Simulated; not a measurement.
# Structure of BCl₃

BCl₃, hexagonal, space group P6₃/m (No. 176); a = 6.197 Å and c = 6.657 Å. This is the relaxed structure, by r²SCAN.

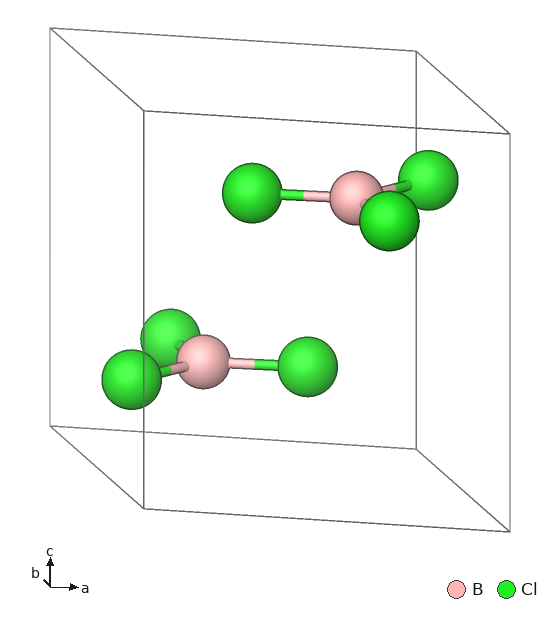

The frame is the conventional cell.

Around each B lie three Cl, in a flat triangle, 1.74 Å away. Each Cl is bound to one B. The bonds drawn end within small groups of atoms, which aren't bound to one another.

With 2 formula units in a cell of 221.4 Å³ the density is 1.76 g/cm³. The run says nothing on whether this crystal structure is the stable one.

Run time: 10 s on 4 threads of Intel Xeon Platinum 8488C (Sapphire Rapids), shared host (cell relaxation, r2SCAN, BCl3, 8 atoms, k-mesh 5×5×4, cutoff 500 eV).
